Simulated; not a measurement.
# Spin waves in LiMnO₂

LiMnO₂ in the monoclinic space group C2/m; a = 5.441 Å, b = 2.810 Å, c = 5.358 Å and β = 116.2°. Magnons computed with PBEsol with a Hubbard term (U − J = 4.0 eV on Mn, a chosen value on which the result depends), from exchange couplings between the atomic moments.

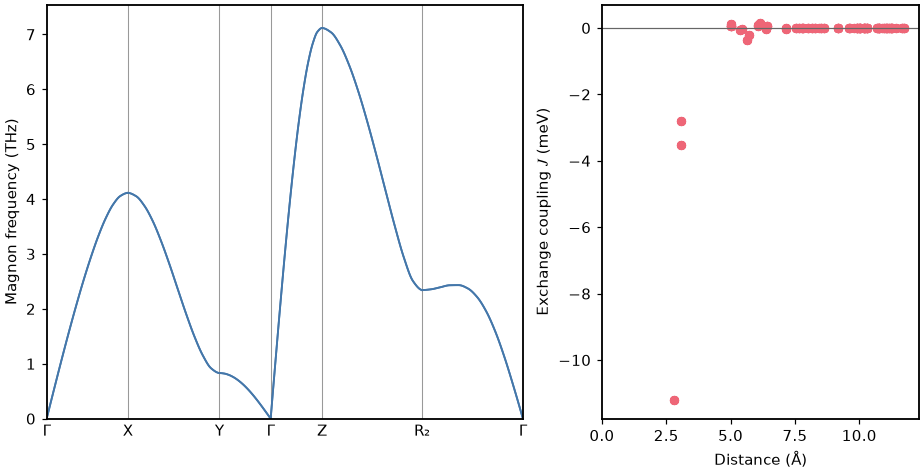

The order computed is antiferromagnetic, with moments of 3.29 μB on Mn. It is the lowest of the few orders that were tried for this material, which needn't be the order found in nature. Two branches, one for each magnetic atom of the cell and coinciding, reach up to 7.12 THz, at Z. From Γ towards X the energy starts out roughly in proportion to the wavevector, as it should in an antiferromagnet. The right-hand panel shows the strongest couplings. The largest, −11.2 meV between Mn atoms 2.81 Å apart, favours antiparallel moments. Energies are minus the sum of J e·e′ over all pairs, each counted twice, with unit vectors e. The energy of a magnon is set by couplings divided by the moment that turns. Here that is 4.0 μB an atom, more than the 3.3 μB inside the region counted as the atom: part of the spin density lies outside it. The path runs in the Brillouin zone of the magnetic cell, which is smaller than that of the crystal. Spin–orbit coupling, which would open a small gap at Γ, is left out.

The run says nothing on whether this crystal structure is the stable one.

Run time: 21 min on 4 threads of Arm Neoverse V1, shared host (SCF, exchange couplings and bands, from a saved state, PBEsol+U, spin-polarised, LiMnO2, 8 atoms, k-mesh 11×6×6, cutoff 420 eV). The earlier runs whose files it reads are not counted.
